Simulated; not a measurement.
# TiO₂: electron bands under strain

Anatase (TiO₂) in the tetragonal space group I4₁/amd; a = 3.784 Å and c = 9.515 Å. An LDA calculation by the program (a plane-wave cutoff of 420 eV and 6 × 6 × 6 k-points). Changes of the cell edges count from the unstrained cell. Each panel has its zero at its own valence-band top.

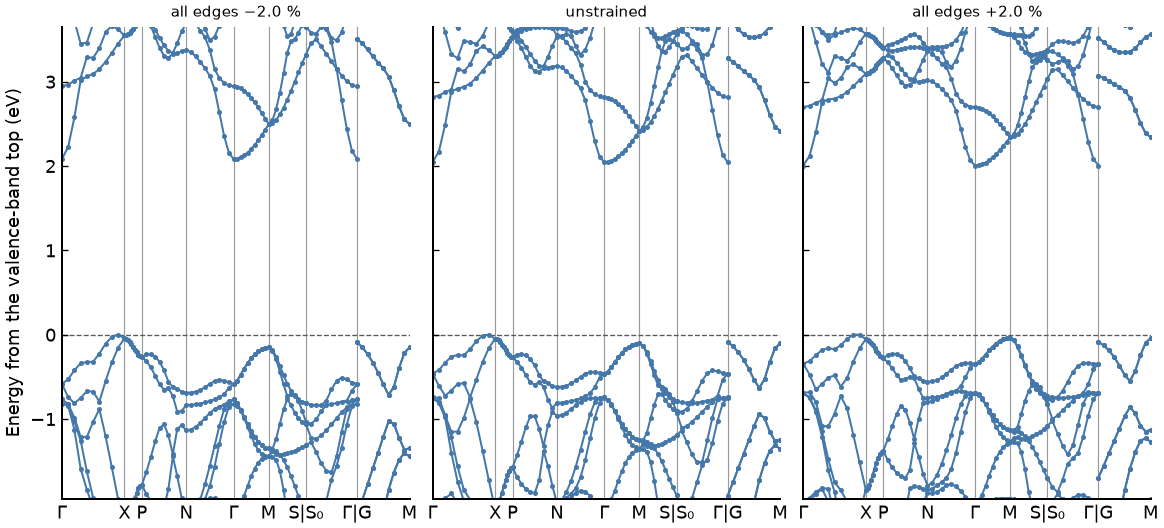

| cell | gap on the path (eV) | smallest vertical gap (eV) | valence top | conduction bottom |
| --- | --- | --- | --- | --- |
| all edges −2.0 % | 2.08 | 2.48 | between X and Γ (about 10 % of the way from X) | Γ |
| unstrained | 2.04 | 2.37 | between X and Γ (about 10 % of the way from X) | Γ |
| all edges +2.0 % | 2.01 | 2.24 | between X and Γ (about 10 % of the way from X) | Γ |

The gap on this path is largest at all edges −2.0 %, 2.08 eV, and smallest at all edges +2.0 %, 2.01 eV. LDA as a rule gives too small a gap, so the measured one is probably larger.

Run times and hardware (SCF and bands, LDA, TiO2, 6 atoms, k-mesh 6×6×6, cutoff 420 eV): 3 runs, 1.4 to 1.6 s each, on 1 × NVIDIA GB200 (shared by up to 2 runs) with 16 threads of Arm Neoverse V2, shared host.
